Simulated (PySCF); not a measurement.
# UBP86/pcseg-1 run of C2H4NO (SMILES C=CN[O])

What is the vertical ionisation energy of C2H4NO at UBP86/pcseg-1? Input form: a Python script.

The results are computed with PySCF 2.14.0.

## 1. Starting point

The species is C2H4NO (8 atoms), meant as a doublet with charge 0. As SMILES, `C=CN[O]`. The coordinates come from a GFN2-xTB relaxation.

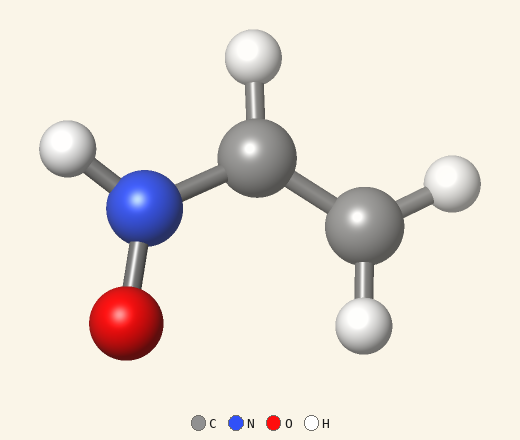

Viewed from a chosen angle; carbon grey, nitrogen blue, oxygen red, hydrogen white.

## 2. A single-point energy at UBP86/pcseg-1

calc.py reads:

```python
# C=CN[O]
from pyscf import gto, dft

mol = gto.M(
    atom='''
C      0.236083     1.615810    -1.604680
C      0.424886     0.507580     0.675539
N     -0.466895    -1.845979     1.171744
O     -1.565563    -3.275217    -0.402606
H     -0.656755     0.626312    -3.138967
H      0.958960     3.479269    -1.941372
H      1.305442     1.426252     2.272490
H     -0.236159    -2.534028     2.967834
''',
    charge=0,
    max_memory=1860,
    spin=1,
    unit='bohr',
    basis='pcseg-1',
    verbose=3,
)

myscf = dft.UKS(mol, xc='bp86')
myscf.grids.level = 4
myscf.conv_tol = 1e-10
myscf.kernel()
if not myscf.converged:
    myscf = myscf.newton().run(myscf.mo_coeff, myscf.mo_occ)

e_final = myscf.e_tot
print('Final energy', e_final)
```

Started as:

```
OMP_NUM_THREADS=1 python calc.py
```

Log:

```text
WARN: HOMO -0.211725658584677 >= LUMO -0.211725658584679

converged SCF energy = -208.466449061617  <S^2> = 0.75859214  2S+1 = 2.0085738
Final energy -208.46644906161725
```

Wall time 21 s (1 thread of Arm Neoverse V1, shared host); peak memory 0.38 GiB.

## 3. The singlet cation

input.py reads:

```python
from pyscf import gto, dft

mol = gto.M(
    atom='''
C        0.124930       0.855050      -0.849160
C        0.224840       0.268600       0.357480
N       -0.247070      -0.976850       0.620060
O       -0.828460      -1.733170      -0.213050
H       -0.347540       0.331430      -1.661070
H        0.507460       1.841150      -1.027330
H        0.690810       0.754740       1.202550
H       -0.124970      -1.340950       1.570510
''',
    spin=0,
    verbose=4,
    max_memory=1860,
    basis='pcseg-1',
    charge=1,
)

ks = dft.RKS(mol)
ks.xc = 'bp86'
ks.grids.level = 4
ks.conv_tol = 1e-10
ks.kernel()
if not ks.converged:
    ks = ks.newton().run(ks.mo_coeff, ks.mo_occ)

e_tot = ks.e_tot
print('Final energy', e_tot)
```

Started as:

```
OMP_NUM_THREADS=1 python input.py
```

Log:

```text
PySCF version 2.14.0

[INPUT] num. atoms = 8
[INPUT] num. electrons = 30
[INPUT] charge = 1
[INPUT] spin (= nelec alpha-beta = 2S) = 0
[INPUT] symmetry False subgroup None
[INPUT] Mole.unit = angstrom
[INPUT] Symbol           X                Y                Z      unit          X                Y                Z       unit  Magmom
[INPUT]  1 C      0.124930000000   0.855050000000  -0.849160000000 AA    0.236083484742   1.615810322809  -1.604679835936 Bohr   0.0
[INPUT]  2 C      0.224840000000   0.268600000000   0.357480000000 AA    0.424886021847   0.507580437058   0.675539295010 Bohr   0.0
[INPUT]  3 N     -0.247070000000  -0.976850000000   0.620060000000 AA   -0.466894633596  -1.845978964781   1.171743580798 Bohr   0.0
[INPUT]  4 O     -0.828460000000  -1.733170000000  -0.213050000000 AA   -1.565562505157  -3.275216627312  -0.402606150839 Bohr   0.0
[INPUT]  5 H     -0.347540000000   0.331430000000  -1.661070000000 AA   -0.656755417331   0.626311929465  -3.138967373731 Bohr   0.0
[INPUT]  6 H      0.507460000000   1.841150000000  -1.027330000000 AA    0.958960419172   3.479269254243  -1.941372339549 Bohr   0.0
[INPUT]  7 H      0.690810000000   0.754740000000   1.202550000000 AA    1.305441704111   1.426251895254   2.272490151096 Bohr   0.0
[INPUT]  8 H     -0.124970000000  -1.340950000000   1.570510000000 AA   -0.236159073787  -2.534028246736   2.967833775891 Bohr   0.0

nuclear repulsion = 114.32673794952
number of shells = 20
number of NR pGTOs = 128
number of NR cGTOs = 76
basis = pcseg-1
ecp = {}

******** <class 'pyscf.dft.rks.RKS'> ********
method = RKS
initial guess = minao
damping factor = 0
level_shift factor = 0
DIIS = <class 'pyscf.scf.diis.CDIIS'>
diis_start_cycle = 1
diis_space = 8
diis_damp = 0
SCF conv_tol = 1e-10
SCF conv_tol_grad = None
SCF max_cycles = 50
direct_scf = True
direct_scf_tol = 1e-13
XC library pyscf.dft.libxc version 7.0.0
    S. Lehtola, C. Steigemann, M. J.T. Oliveira, and M. A.L. Marques.,  SoftwareX 7, 1–5 (2018)
XC functionals = bp86
    A. D. Becke.,  Phys. Rev. A 38, 3098 (1988)
    J. P. Perdew.,  Phys. Rev. B 33, 8822 (1986)
radial grids:
    Treutler-Ahlrichs [JCP 102, 346 (1995); DOI:10.1063/1.469408] (M4) radial grids

becke partition: Becke, JCP 88, 2547 (1988); DOI:10.1063/1.454033
pruning grids: <function nwchem_prune>
grids dens level: 4
symmetrized grids: False
atomic radii adjust function: <function treutler_atomic_radii_adjust>
small_rho_cutoff = 0
Set gradient conv threshold to 1e-05
Initial guess from minao.
tot grids = 176184
init E= -208.925507991641
  HOMO = -0.330863343559056  LUMO = -0.21172561008908  gap/eV = 3.24190
cycle= 1 E= -208.008021644497  delta_E= 0.917  |g|= 0.84  |ddm|=  2.9
  HOMO = -0.414691576422961  LUMO = -0.385432383695622  gap/eV = 0.79618
cycle= 2 E= -206.757006199995  delta_E= 1.25  |g|= 2.51  |ddm|= 2.43
  HOMO = -0.539545336342584  LUMO = -0.449532342777321  gap/eV = 2.44938
cycle= 3 E= -207.940104602803  delta_E= -1.18  |g|= 0.855  |ddm|= 2.23
  HOMO = -0.496365960056556  LUMO = -0.430982260281448  gap/eV = 1.77918
cycle= 4 E= -208.135995442109  delta_E= -0.196  |g|= 0.296  |ddm|= 1.04
  HOMO = -0.514349867131864  LUMO = -0.43670222164292  gap/eV = 2.11290
cycle= 5 E= -208.155774861097  delta_E= -0.0198  |g|= 0.128  |ddm|= 0.356
  HOMO = -0.509860467719388  LUMO = -0.437615903509577  gap/eV = 1.96587
cycle= 6 E= -208.160512358637  delta_E= -0.00474  |g|= 0.0208  |ddm|= 0.138
  HOMO = -0.51033708996637  LUMO = -0.437392399563437  gap/eV = 1.98493
cycle= 7 E= -208.160632993587  delta_E= -0.000121  |g|= 0.00368  |ddm|= 0.0229
  HOMO = -0.510302865338308  LUMO = -0.437522203604044  gap/eV = 1.98046
cycle= 8 E= -208.160637881771  delta_E= -4.89e-06  |g|= 0.0006  |ddm|= 0.00507
  HOMO = -0.5102231450981  LUMO = -0.437431961898779  gap/eV = 1.98075
cycle= 9 E= -208.160637966951  delta_E= -8.52e-08  |g|= 0.000209  |ddm|= 0.000537
  HOMO = -0.510245532310562  LUMO = -0.437444922494829  gap/eV = 1.98101
cycle= 10 E= -208.160637977935  delta_E= -1.1e-08  |g|= 4.47e-05  |ddm|= 0.000171
  HOMO = -0.510247471827001  LUMO = -0.437445240804358  gap/eV = 1.98105
cycle= 11 E= -208.160637978539  delta_E= -6.04e-10  |g|= 6.99e-06  |ddm|= 4.3e-05
  HOMO = -0.510247831360592  LUMO = -0.437445591094092  gap/eV = 1.98105
cycle= 12 E= -208.160637978554  delta_E= -1.53e-11  |g|= 6.86e-07  |ddm|= 8.27e-06
  HOMO = -0.510247752697146  LUMO = -0.437445505291739  gap/eV = 1.98105
Extra cycle  E= -208.160637978553  delta_E= 1.08e-12  |g|= 1.26e-06  |ddm|= 2.07e-06
converged SCF energy = -208.160637978553
Final energy -208.16063797855296
```

Wall time 11 s (1 thread of Arm Neoverse V1, shared host); peak memory 0.37 GiB.

## 4. Results

At UBP86/pcseg-1:

| quantity | value |
| --- | --- |
| doublet C2H4NO: total energy | -208.46645 Eh |
| doublet C2H4NO: dipole moment | 2.95 D |
| doublet C2H4NO: HOMO energy (highest over α and β) | -4.74 eV |
| doublet C2H4NO: LUMO energy (lowest over α and β) | -3.56 eV |
| doublet C2H4NO: ⟨S²⟩ | 0.759 |
| singlet cation: total energy | -208.16064 Eh |
| singlet cation: HOMO energy | -13.88 eV |
| singlet cation: LUMO energy | -11.90 eV |
| singlet cation: HOMO–LUMO gap | 1.98 eV |
| vertical ionisation energy (to the singlet cation) | 8.322 eV |

What this shows: Removing an electron at fixed nuclei costs 8.32 eV (803 kJ/mol). Only the singlet of the ionised species was computed; a triplet could lie lower. Mulliken charges (singlet cation) run from -0.12 on O4 to +0.26 on H8.
